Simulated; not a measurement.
# Single-point calculation of NaCu$_{2}$O$_{3}$ (part 1 of 3)

- system: NaCu$_{2}$O$_{3}$ (6 atoms in the cell)
- method: DFT r2SCAN, scalar-relativistic, plane waves, PAW, spin-polarised

The structure derives from a Materials Project entry. It belongs to a series of runs on one base structure; here: large parallel starting moments. Figures and captions count atoms from 1; the log counts them from 0 in places.

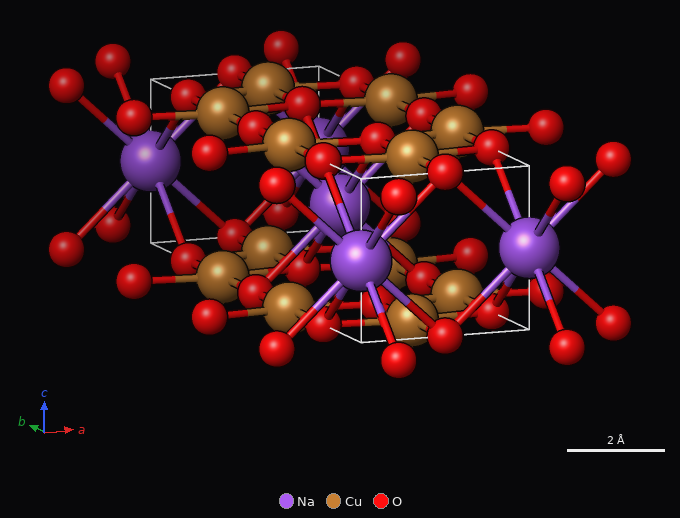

The input geometry (ball-and-stick view of the cell 2 times as large as that of the calculation, set on its symmetry axes, seen slightly off an axis; bonded neighbours outside the cell are drawn too). An atom can appear more than once, as a periodic image.

**Results in brief**

| quantity | value |
| --- | --- |
| outcome | converged |
| space group (tolerance 0.01 Å) | Cmmm (65) |
| electrons treated | 65 |
| free energy | −16454.5637 eV |
| Fermi energy | 6.565 eV |
| gap on the k-point mesh | none (metallic) |
| net moment of the cell | 0.00 μB |
| integrated absolute moment | 0.00 μB |
| pressure | −5.53 GPa |
| largest force (length of the vector) | 0.280 eV/Å |
| hardware | 1 thread of Intel Xeon @ 2.60GHz (Ice Lake), 24 GiB of memory available, shared host |
| wall time | 8.8 min |
| peak memory | 1.3 GiB |

**Notes**

The electronic state found may not be the lowest one. The program warns: the state was not tested for a lower one.

**Input file**
```yaml
crystal:
  lattice:
    - [1.875358, -5.807173, 0.0]
    - [1.875358, 5.807173, 0.0]
    - [0.0, 0.0, 3.449245]
  atoms:
    - { symbol: Na, position: [0.0, 0.0, 0.5] }
    - { symbol: Cu, position: [0.657839, 0.342161, 0.0], spin: 2.5 }
    - { symbol: Cu, position: [0.342161, 0.657839, 0.0], spin: 2.5 }
    - { symbol: O, position: [0.820654, 0.179346, 0.0] }
    - { symbol: O, position: [0.5, 0.5, 0.0] }
    - { symbol: O, position: [0.179346, 0.820654, 0.0] }
basis:
  ecutwfc: 500
kpoints:
  mp_grid: { grid: [10, 10, 10] }
hamiltonian:
  xc: r2scan
scf:
  occupations: { method: gaussian, width: 0.1 }
  lower_state_search: "off"
output:
  forces: true
  stress: true
  eigenvalues: true
  populations: true
  write_density: true
  write_potential: true
  elf: true
  volumetric_format: npy
magnetization:
  spin_polarized: true
```

Command:
```bash
dft run input.yaml --threads 1 --pin off --max-ram 2560MiB --backend cpu --events-out ev --progress --plain --runs-dir out
```

**Output**
```
Engine: dft, x86_64-unknown-linux-gnu
Pseudopotentials: kind: paw
Pseudopotential: Na, paw, valence charge 9, recommended cutoff 500 eV (meta_gga), Na.paw
Pseudopotential: Cu, paw, valence charge 19, recommended cutoff 500 eV (meta_gga), Cu.paw
Pseudopotential: O, paw, valence charge 6, recommended cutoff 500 eV (meta_gga), O.paw
Functional definition: r2SCAN
  parameter k0 = 0.174
  parameter k1 = 0.065
  parameter a1 = 4.9479
  exchange = r2scan_x(k0 = k0, k1 = k1, a1 = a1)
  correlation = r2scan_c
Crystal: 6 atoms, lattice volume = 75.128 Å³
Basis set: ecut = 500 eV, 1887 PW (Γ), exchange–correlation on 180×180×108 points (64 copies of the dense FFT grid, shifted against one another)
Bands: 42, of which v1, the nominal top of the filled ones, is band 33 counted from 1 (32 counted from 0)
Symmetry: 8 space group operations
Space group: Cmmm (ITA 65), of the structure as read, at distance tolerance 4.2e-5 Å
Magnetic group: BNS 65.481 (UNI 579), of the structure as read, at distance tolerance 4.2e-5 Å
k-points: 186 of 1000
Non-local potential: Na, projectors of the file, l = 0: 3, l = 1: 2, l = 2: 1
Non-local potential: Cu, projectors of the file, l = 0: 3, l = 1: 2, l = 2: 3, l = 3: 1
Non-local potential: O, projectors of the file, l = 0: 2, l = 1: 2, l = 2: 1
PAW form: soft (Blöchl's): semilocal exchange-correlation on the pseudo side does not see the compensation charge
PAW frozen core: Na, regenerated for the run's functional (the file was generated under x = pbe(κ = 0.804, μ = 0.2195149727645171), c = pbe(β = 0.06672455060314922))
PAW frozen core: Cu, regenerated for the run's functional (the file was generated under x = pbe(κ = 0.804, μ = 0.2195149727645171), c = pbe(β = 0.06672455060314922))
PAW frozen core: O, regenerated for the run's functional (the file was generated under x = pbe(κ = 0.804, μ = 0.2195149727645171), c = pbe(β = 0.06672455060314922))
PAW one-centre angular grid: Na, 302 points (default); XC on 339 of its mesh's 2595 points in the sphere
PAW one-centre angular grid: Cu, 590 points (default); XC on 160 Gauss nodes
PAW one-centre angular grid: O, 302 points (default); XC on 160 Gauss nodes
Initial density: superposition of atomic densities (chi_scale 0.1, normalization cell, long waves kept (reshape's long-wave potential 0.09 eV rms))
Starting moments: Σ|m| = 5 μB on 2 of 6 sites
Initial wavefunctions: pseudopotential atomic-orbital guess
Functional: x = r2scan, c = r2scan; τ floored in thin density (d = 2e-4 eV/Å³)
```
